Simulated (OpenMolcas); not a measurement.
**Multiconfigurational calculation, with input and output: Cr³⁺**

System: Cr³⁺, among 6 point charges of −2 e at 1.77 Å, octahedron (Oh), whose field is part of the energies.
Method: state-averaged CASSCF, active space 3 electrons in the shell 3d, basis ANO-RCC-VTZP, DKH2 scalar Hamiltonian, spin-orbit coupling by RASSI with atomic mean-field integrals (OpenMolcas).

### Results in brief

| quantity | value |
| --- | --- |
| outcome | converged |
| energy of the lowest spin-free term | −1058.58777 hartree |
| energy of the lowest spin-orbit level | −1058.58789 hartree |
| largest spread among components of a term | 0.0 cm⁻¹ |
| hardware | 1 thread of Arm Neoverse V1, 24 GiB of memory available, shared host |
| wall time | 12 s |

### Remarks

Without dynamic correlation the splittings between terms come out too large, often by 20 to 50 %. Caveats: point charges lack covalency, field too small at true ligand charges.

### The input
```
&GATEWAY
Coord
1

Cr 0.0 0.0 0.0
Basis=ANO-RCC-VTZP
Group=XYZ
NoMove
AngMom=0.0 0.0 0.0
AMFI
XField
3 Angstrom 0
1.770000 0.000000 0.000000 -2.000000
0.000000 1.770000 0.000000 -2.000000
0.000000 0.000000 1.770000 -2.000000
&SEWARD
&RASSCF
FileOrb=start.orb
Symmetry=1
Spin=4
nActEl=3 0 0
Inactive=3 6
Ras2=5 0
CIRoot=10 10 1
SDav=10
CIMx=300
Iter=120 100
PrWF=0.3
OrbListing=Nothing
MaxOrb=0
SupSym
1
15 4 5 6 7 8 12 13 14 15 16 17 18 19 20 21
0
>>> COPY $Project.JobIph JOB001
&RASSCF
FileOrb=start.orb
Symmetry=1
Spin=2
nActEl=3 0 0
Inactive=3 6
Ras2=5 0
CIRoot=40 40 1
SDav=40
CIMx=300
Iter=120 100
PrWF=0.3
OrbListing=Nothing
MaxOrb=0
SupSym
1
15 4 5 6 7 8 12 13 14 15 16 17 18 19 20 21
0
>>> COPY $Project.JobIph JOB002
&RASSI
NrOfJobIphs=2 10 40
1 2 3 4 5 6 7 8 9 10
1 2 3 4 5 6 7 8 9 10 11 12 13 14 15 16 17 18 19 20 21 22 23 24 25 26 27
28 29 30 31 32 33 34 35 36 37 38 39 40
IphNames
JOB001
JOB002
EJob
SpinOrbit
DIPRint=1.0
SOCoupling=1000.0
Subsets=2
Property=9
'ANGMOM' 1 'ANGMOM' 2 'ANGMOM' 3 'MLTPL  1' 1 'MLTPL  1' 2 'MLTPL  1' 3
'AMFI' 1 'AMFI' 2 'AMFI' 3
SOProperty=3
'ANGMOM' 1 'ANGMOM' 2 'ANGMOM' 3
```

The file start.orb holds starting orbitals from an earlier step. A driver script formed the levels outside the program, from RASSI's spin-orbit matrix and the active-space energies, averaged over the components of each term or state.

Launched with:
```bash
OMP_NUM_THREADS=1 MOLCAS_MEM=1689 MOLCAS_PROJECT=a pymolcas a.inp > a.log  # once for each step of the input, in one work folder
```

### Output (extracts)
```
--- SEWARD ---
Basis set label: CR.ANO-RCC...6S5P3D2F1G.

      Electronic valence basis set:
      ------------------
      Associated Effective Charge  24.000000 au
      Associated Actual Charge     24.000000 au
      Nuclear Model: Point charge

      Shell  nPrim  nBasis  Cartesian Spherical Contaminant
         s      21       6        X
         p      15       5        X
         d      10       3                 X
         f       6       2                 X
         g       4       1                 X
                  Relativistic Douglas-Kroll-Hess integrals:
                    - DKH order of Hamiltonian: 2
                    - DKH order of Properties : 0
                  Atomic mean-field integrals
--- RASSCF ---
Wave function specifications:
      -----------------------------

      Number of closed shell electrons          18
      Number of electrons in active shells       3
      Max number of holes in RAS1 space          0
      Max nr of electrons in RAS3 space          0
      Number of inactive orbitals                9
      Number of active orbitals                  5
      Number of secondary orbitals              45
      Spin quantum number                      1.5
      State symmetry                             1
Orbital specifications:
      -----------------------

      Symmetry species                           1   2
                                                ag  au
      Frozen orbitals                            0   0
      Inactive orbitals                          3   6
      Active orbitals                            5   0
      RAS1 orbitals                              0   0
      RAS2 orbitals                              5   0
      RAS3 orbitals                              0   0
      Secondary orbitals                        22  23
      Deleted orbitals                           0   0
      Number of basis functions                 30  29
      Number of CSFs                            10
      Number of root(s) required                10
      Iter CI   SX   CI       RASSCF       Energy    max ROT     max BLB   max BLB  Level Ln srch  Step   QN
          iter iter root      energy       change     param      element    value   shift minimum  type update
 Nr of preliminary CI iterations:   1
      Total energies have been shifted. Add                -1000.00 au
        1   1   11    0   -58.28660056    0.00E+00   2.66E-01*   4  10 2 -3.83E-01*  0.00   0.00    SX    NO
        2   1   13    0   -58.49595750   -2.09E-01*  1.26E-01*   5  11 2  2.09E-01*  0.00   0.00    SX    NO
        3   1   11    0   -58.50682335   -1.09E-02*  1.39E-01*   6  12 2 -9.67E-02*  0.00   0.00    SX    NO
        4   1   12    0   -58.51463357   -7.81E-03*  1.41E-01*   5  11 2  7.26E-02*  0.00   0.00    SX    NO
        5   1   12    0   -58.50980999    4.82E-03*  4.49E-02    6  12 2 -6.21E-02*  0.00   0.45    LS   YES
        6   1   11    0   -58.52038411   -1.06E-02* -5.57E-02    6  12 2 -1.71E-02*  0.00   1.73    SX   YES
        7   1   12    0   -58.52219987   -1.82E-03*  1.92E-02    5  11 2  1.56E-02*  0.00   0.66    QN   YES
        8   1    9    0   -58.52283011   -6.30E-04*  1.52E-03    4  12 1  8.05E-04*  0.00   0.94    QN   YES
        9   1    8    0   -58.52283428   -4.17E-06* -1.78E-04    4  12 1  1.26E-04*  0.00   1.11    QN   YES
       10   1    8    0   -58.52283436   -8.42E-08*  4.11E-05    6  12 2  5.72E-05   0.00   0.88    QN   YES
       11   1    6    0   -58.52283437   -3.87E-09   7.26E-06    6  14 1  3.71E-06   0.00   0.90    QN   YES
      Convergence after 11 iterations
       12   1    6    0   -58.52283437   -1.07E-10   7.26E-06    6  19 1 -1.02E-06   0.00   0.90    QN   YES
      Natural orbitals and occupation numbers for root  1
      sym 1:   1.000000   0.000000  -0.000000   1.000000   1.000000
      Natural orbitals and occupation numbers for root  2
      sym 1:   0.220773   0.779227   1.000000   0.220773   0.779227
      Natural orbitals and occupation numbers for root  3
      sym 1:   0.219984   0.219984   1.000000   0.780016   0.780016
::    RASSCF root number  1 Total energy:  -1058.58777442
::    RASSCF root number  2 Total energy:  -1058.55357759
::    RASSCF root number  3 Total energy:  -1058.55357759
::    RASSCF root number  4 Total energy:  -1058.55357759
::    RASSCF root number  5 Total energy:  -1058.52846107
::    RASSCF root number  6 Total energy:  -1058.52846107
::    RASSCF root number  7 Total energy:  -1058.52846107
::    RASSCF root number  8 Total energy:  -1058.46481776
::    RASSCF root number  9 Total energy:  -1058.46481776
::    RASSCF root number 10 Total energy:  -1058.46481776
--- RASSCF ---
Wave function specifications:
      -----------------------------

      Number of closed shell electrons          18
      Number of electrons in active shells       3
      Max number of holes in RAS1 space          0
      Max nr of electrons in RAS3 space          0
      Number of inactive orbitals                9
      Number of active orbitals                  5
      Number of secondary orbitals              45
      Spin quantum number                      0.5
      State symmetry                             1
Orbital specifications:
      -----------------------

      Symmetry species                           1   2
                                                ag  au
      Frozen orbitals                            0   0
      Inactive orbitals                          3   6
      Active orbitals                            5   0
      RAS1 orbitals                              0   0
      RAS2 orbitals                              5   0
      RAS3 orbitals                              0   0
      Secondary orbitals                        22  23
      Deleted orbitals                           0   0
      Number of basis functions                 30  29
      Number of CSFs                            40
      Number of root(s) required                40
      Iter CI   SX   CI       RASSCF       Energy    max ROT     max BLB   max BLB  Level Ln srch  Step   QN
          iter iter root      energy       change     param      element    value   shift minimum  type update
 Nr of preliminary CI iterations:   1
      Total energies have been shifted. Add                -1000.00 au
        1   1   10    0   -58.40786707    0.00E+00   3.06E-02    7  15 1 -8.69E-03*  0.00   0.00    SX    NO
        2   1   12    0   -58.40813219   -2.65E-04*  2.78E-02    6  10 2 -2.02E-02*  0.00   0.00    SX    NO
        3   1   14    0   -58.40827989   -1.48E-04* -2.79E-02    6  10 2  1.70E-02*  0.00   0.00    SX    NO
        4   1   12    0   -58.40820023    7.97E-05*  2.75E-02    6  10 2 -1.72E-02*  0.00   0.00    SX    NO
        5   1   12    0   -58.40832692   -1.27E-04*  2.34E-02    6  10 2  1.68E-02*  0.00   0.52    SX   YES
        6   1   12    0   -58.40860975   -2.83E-04* -9.57E-03    6  10 2 -1.19E-02*  0.00   0.57    LS   YES
        7   1    8    0   -58.40902297   -4.13E-04* -7.74E-04    7  15 1  2.76E-04*  0.00   1.06    QN   YES
        8   1    8    0   -58.40902453   -1.56E-06* -8.05E-05    6  10 2 -9.88E-05   0.00   0.89    QN   YES
        9   1    7    0   -58.40902458   -4.37E-08*  1.14E-05    6  10 2  4.16E-05   0.00   0.89    QN   YES
       10   1    6    0   -58.40902458   -1.37E-09  -1.63E-06    6  14 1  8.75E-07   0.00   0.96    QN   YES
      Convergence after 10 iterations
       11   1    6    0   -58.40902458   -1.61E-11  -1.63E-06    1  12 2  1.93E-07   0.00   0.96    QN   YES
      Natural orbitals and occupation numbers for root  1
      sym 1:   1.005496   0.032635   0.071871   0.929870   0.960127
      Natural orbitals and occupation numbers for root  2
      sym 1:   0.071871   0.924833   0.032635   1.000459   0.970202
      Natural orbitals and occupation numbers for root  3
      sym 1:   0.917726   0.081816   0.054342   0.964550   0.981567
::    RASSCF root number  1 Total energy:  -1058.49800804
::    RASSCF root number  2 Total energy:  -1058.49800804
::    RASSCF root number  3 Total energy:  -1058.49361530
::    RASSCF root number  4 Total energy:  -1058.49361529
::    RASSCF root number  5 Total energy:  -1058.49361529
::    RASSCF root number  6 Total energy:  -1058.47595437
::    RASSCF root number  7 Total energy:  -1058.47081843
::    RASSCF root number  8 Total energy:  -1058.47081843
::    RASSCF root number  9 Total energy:  -1058.47081843
::    RASSCF root number 10 Total energy:  -1058.45804297
::    RASSCF root number 11 Total energy:  -1058.45804297
::    RASSCF root number 12 Total energy:  -1058.45804297
::    RASSCF root number 13 Total energy:  -1058.45530459
::    RASSCF root number 14 Total energy:  -1058.45530459
::    RASSCF root number 15 Total energy:  -1058.45530459
::    RASSCF root number 16 Total energy:  -1058.44621297
::    RASSCF root number 17 Total energy:  -1058.44621297
::    RASSCF root number 18 Total energy:  -1058.43100872
::    RASSCF root number 19 Total energy:  -1058.43100872
::    RASSCF root number 20 Total energy:  -1058.43100872
::    RASSCF root number 21 Total energy:  -1058.41955904
::    RASSCF root number 22 Total energy:  -1058.41955904
::    RASSCF root number 23 Total energy:  -1058.41955904
::    RASSCF root number 24 Total energy:  -1058.41255542
::    RASSCF root number 25 Total energy:  -1058.41255542
::    RASSCF root number 26 Total energy:  -1058.41255542
::    RASSCF root number 27 Total energy:  -1058.38855578
::    RASSCF root number 28 Total energy:  -1058.38855578
::    RASSCF root number 29 Total energy:  -1058.37212192
::    RASSCF root number 30 Total energy:  -1058.36858302
--- RASSI ---
SPIN-FREE ENERGIES:
  (Shifted by EMIN (a.u.) =      -1058.5877744167)

 SF State       Relative EMIN(au)   Rel lowest level(eV)    D:o, cm**(-1)      L_eff

     1             0.0000000000        0.0000000000              0.0000         3.0
     2             0.0341968269        0.9305430659           7505.3360         3.0
     3             0.0341968269        0.9305430659           7505.3360         3.0
     4             0.0341968269        0.9305430659           7505.3360         3.0
     5             0.0593133509        1.6139985003          13017.7758         2.9
     6             0.0593133509        1.6139985003          13017.7758         2.9
     7             0.0593133509        1.6139985003          13017.7758         2.9
    11             0.0897663777        2.4426675768          19701.4427         4.0
    12             0.0897663783        2.4426675917          19701.4428         4.0
    13             0.0941591213        2.5622002192          20665.5384         4.0
    14             0.0941591219        2.5622002335          20665.5386         4.0
    15             0.0941591219        2.5622002335          20665.5386         4.0
    16             0.1118200430        3.0427783806          24541.6627         4.0
    17             0.1169559903        3.1825346265          25668.8729         3.6
    18             0.1169559909        3.1825346409          25668.8730         3.6
    19             0.1169559909        3.1825346409          25668.8730         3.6
     8             0.1229566577        3.3458211045          26985.8671         1.1
     9             0.1229566577        3.3458211045          26985.8671         1.1
    10             0.1229566577        3.3458211045          26985.8671         1.1
    20             0.1297314512        3.5301726260          28472.7624         4.5
    21             0.1297314512        3.5301726260          28472.7624         4.5
    22             0.1297314512        3.5301726260          28472.7624         4.5
    23             0.1324698222        3.6046874977          29073.7654         3.9
    24             0.1324698222        3.6046874977          29073.7654         3.9
    25             0.1324698222        3.6046874977          29073.7654         3.9
    26             0.1415614437        3.8520831222          31069.1457         3.8
    27             0.1415614437        3.8520831222          31069.1457         3.8
    28             0.1567656977        4.2658119507          34406.0937         3.4
    29             0.1567656977        4.2658119507          34406.0937         3.4
    30             0.1567656977        4.2658119507          34406.0937         3.4
    31             0.1682153758        4.5773735643          36919.0076         4.7
    32             0.1682153758        4.5773735643          36919.0076         4.7
    33             0.1682153764        4.5773735806          36919.0077         4.7
    34             0.1752189948        4.7679517454          38456.1243         3.2
    35             0.1752189948        4.7679517454          38456.1243         3.2
    36             0.1752189948        4.7679517454          38456.1243         3.2
    37             0.1992186356        5.4210152419          43723.4366         3.6
    38             0.1992186356        5.4210152419          43723.4366         3.6
    39             0.2156525004        5.8682034846          47330.2530         3.0
    40             0.2191913974        5.9645017777          48106.9512         3.0
Eigenvalues of complex Hamiltonian:
   -----------------------------------
  (Shifted by EMIN (a.u.) =      -1058.5877744167)

 SO State       Relative EMIN(au)   Rel lowest level(eV)    D:o, cm**(-1)     J-value

     1            -0.0001132311        0.0000000000              0.0000         2.8
     2            -0.0001132311        0.0000000000              0.0000         2.6
     3            -0.0001132311        0.0000000000              0.0000         2.8
     4            -0.0001132311        0.0000000000              0.0000         2.6
     5             0.0336360944        0.9183659326           7407.1208         2.5
     6             0.0336360944        0.9183659326           7407.1208         2.5
     7             0.0339549619        0.9270427590           7477.1041         2.7
     8             0.0339549619        0.9270427590           7477.1041         2.6
     9             0.0339549619        0.9270427590           7477.1041         2.7
    10             0.0339549619        0.9270427590           7477.1041         2.8
    11             0.0343422670        0.9375818677           7562.1077         3.0
    12             0.0343422670        0.9375818677           7562.1077         3.0
    13             0.0343422670        0.9375818677           7562.1077         2.6
    14             0.0343422670        0.9375818677           7562.1077         2.6
    15             0.0344674203        0.9409874610           7589.5757         2.9
    16             0.0344674203        0.9409874610           7589.5757         2.9
    17             0.0584002992        1.5922342737          12842.2355         2.3
    18             0.0584002992        1.5922342737          12842.2355         2.3
    19             0.0584963744        1.5948486128          12863.3216         2.4
    20             0.0584963744        1.5948486128          12863.3216         2.4
    21             0.0584963744        1.5948486128          12863.3216         2.4
    22             0.0584963744        1.5948486128          12863.3216         2.4
    23             0.0599026435        1.6331151449          13171.9620         3.0
    24             0.0599026435        1.6331151449          13171.9620         3.0
    25             0.0599026435        1.6331151449          13171.9620         3.1
    26             0.0599026435        1.6331151449          13171.9620         3.1
    27             0.0607363796        1.6558022595          13354.9459         3.4
    28             0.0607363796        1.6558022595          13354.9459         3.4
    29             0.0896630382        2.4429367403          19703.6136         3.4
    30             0.0896630382        2.4429367403          19703.6136         3.4
    31             0.0896630388        2.4429367551          19703.6137         2.8
    32             0.0896630388        2.4429367551          19703.6137         2.8
    33             0.0939473960        2.5595200535          20643.9214         3.5
    34             0.0939473960        2.5595200535          20643.9214         3.5
    35             0.0939473964        2.5595200648          20643.9215         3.3
    36             0.0939473964        2.5595200648          20643.9215         3.3
    37             0.0945456065        2.5757981918          20775.2135         3.1
    38             0.0945456065        2.5757981918          20775.2135         3.1
    39             0.1119469206        3.0493120696          24594.3605         3.3
    40             0.1119469206        3.0493120696          24594.3605         3.3
    41             0.1168703370        3.1832850551          25674.9255         2.7
Weights of the five most important spin-orbit-free states for each spin-orbit state.

 SO State  Total energy (au)           Spin-free states, spin, and weights
 -------------------------------------------------------------------------------------------------------
    1        -0.000113       1 1.5  0.9973    2 1.5  0.0011    3 1.5  0.0010    4 1.5  0.0003   19 0.5  0.0001
    2        -0.000113       1 1.5  0.9973    4 1.5  0.0011    2 1.5  0.0009    3 1.5  0.0004   18 0.5  0.0001
    3        -0.000113       1 1.5  0.9973    3 1.5  0.0014    2 1.5  0.0006    4 1.5  0.0004   19 0.5  0.0001
    4        -0.000113       1 1.5  0.9973    4 1.5  0.0014    2 1.5  0.0006    3 1.5  0.0005   17 0.5  0.0001
    5         0.033636       2 1.5  0.3330    4 1.5  0.3330    3 1.5  0.3330    7 1.5  0.0003    5 1.5  0.0003
    6         0.033636       3 1.5  0.3330    2 1.5  0.3330    4 1.5  0.3330    6 1.5  0.0003    7 1.5  0.0003
    7         0.033955       3 1.5  0.5615    4 1.5  0.3624    2 1.5  0.0702    1 1.5  0.0024    5 1.5  0.0010
    8         0.033955       4 1.5  0.5352    2 1.5  0.2402    3 1.5  0.2188    1 1.5  0.0024    5 1.5  0.0013
    9         0.033955       2 1.5  0.5919    4 1.5  0.3013    3 1.5  0.1010    1 1.5  0.0024    6 1.5  0.0010
   10         0.033955       3 1.5  0.4442    2 1.5  0.4232    4 1.5  0.1267    1 1.5  0.0024    6 1.5  0.0012
   11         0.034342       4 1.5  0.5358    3 1.5  0.2303    2 1.5  0.2287    6 1.5  0.0020    7 1.5  0.0016
   12         0.034342       4 1.5  0.5112    3 1.5  0.2481    2 1.5  0.2355    7 1.5  0.0023    6 1.5  0.0013
```

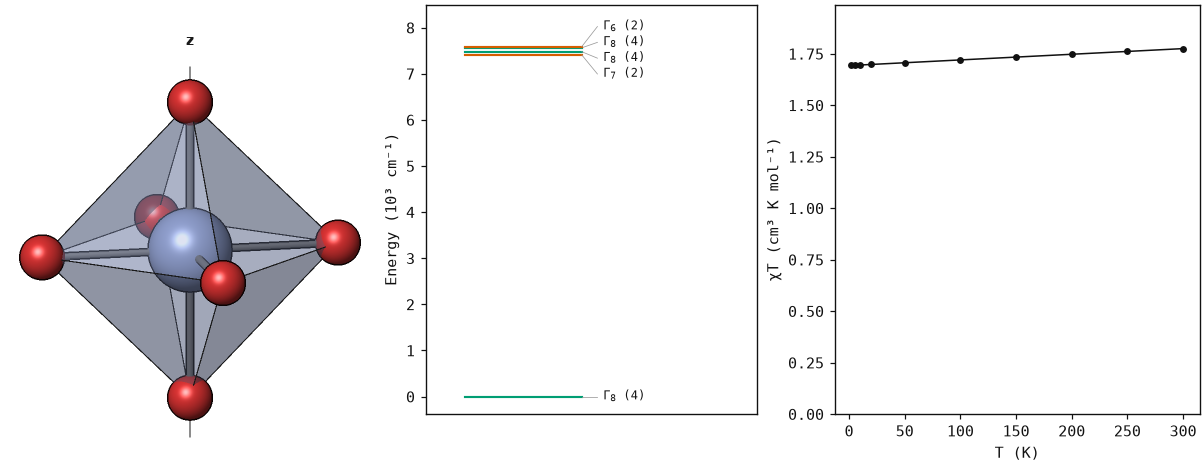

**Figure 1.** Cr³⁺ (3d³) among 6 point charges of −2 e at 1.77 Å, arranged as: octahedron (Oh), with its levels and susceptibility. Labels give the representation in O, Td, D4 or D3 as the site allows (double group for half-integer spin) where it could be assigned and, in brackets, the degeneracy; spin-free states, where drawn, share the zero of the spin-orbit levels. Powder susceptibility by Van Vleck's formula. The ground level is Γ₈, 4-fold degenerate, 100 % from states of spin multiplicity 4. The next level lies at 7,410 cm⁻¹ (Γ₇). χT is 1.69 cm³ K mol⁻¹ at 2 K and 1.77 at 300 K, an effective moment of 3.77 μB.
